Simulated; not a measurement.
# Mode Grüneisen parameters of ZrC

ZrC (space group Fm3̄m, No. 225); a = 4.669 Å. Phonons computed with PBEsol from force constants that density-functional perturbation theory gave on 4 × 4 × 4 wavevectors (a plane-wave cutoff of 420 eV and 16 × 16 × 16 k-points).

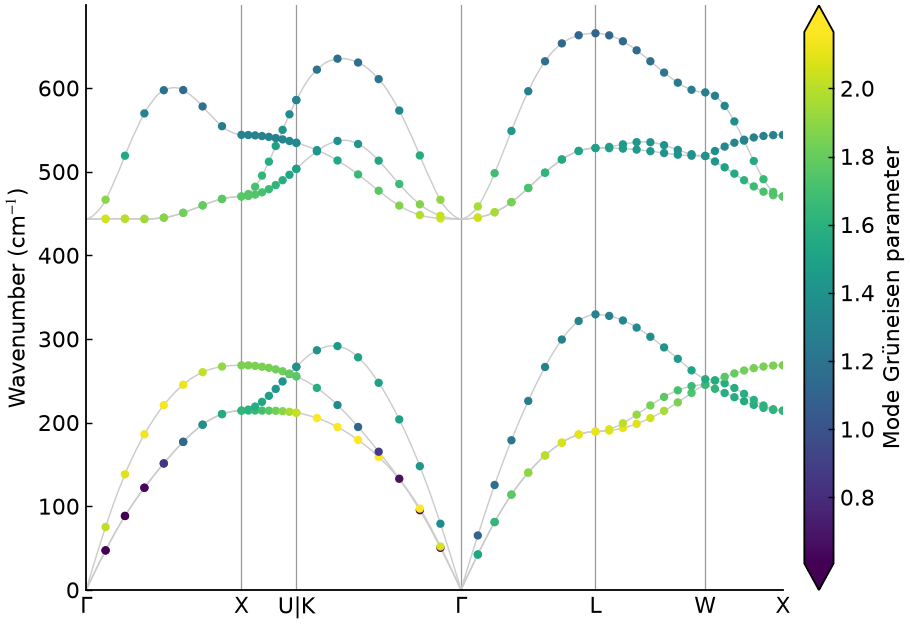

The Grüneisen parameter of a mode, −d ln ω / d ln V, tells how its frequency responds to a change of volume; here it comes from phonons at 98.5 and 101.5 % of the volume. Apart from Γ itself it runs on this path from 0.40 (between Γ and X, about 12 % of the way from Γ, 47.4 cm⁻¹) to 2.43 (between K and Γ, about 50 % of the way from K, 159 cm⁻¹). All the modes shown soften when the crystal expands.

The run (DFPT phonons, PBEsol, ZrC, 2 atoms, k-mesh 16×16×16, cutoff 420 eV, q-mesh 4×4×4) took 4 min on 4 threads of Arm Neoverse V1, shared host.
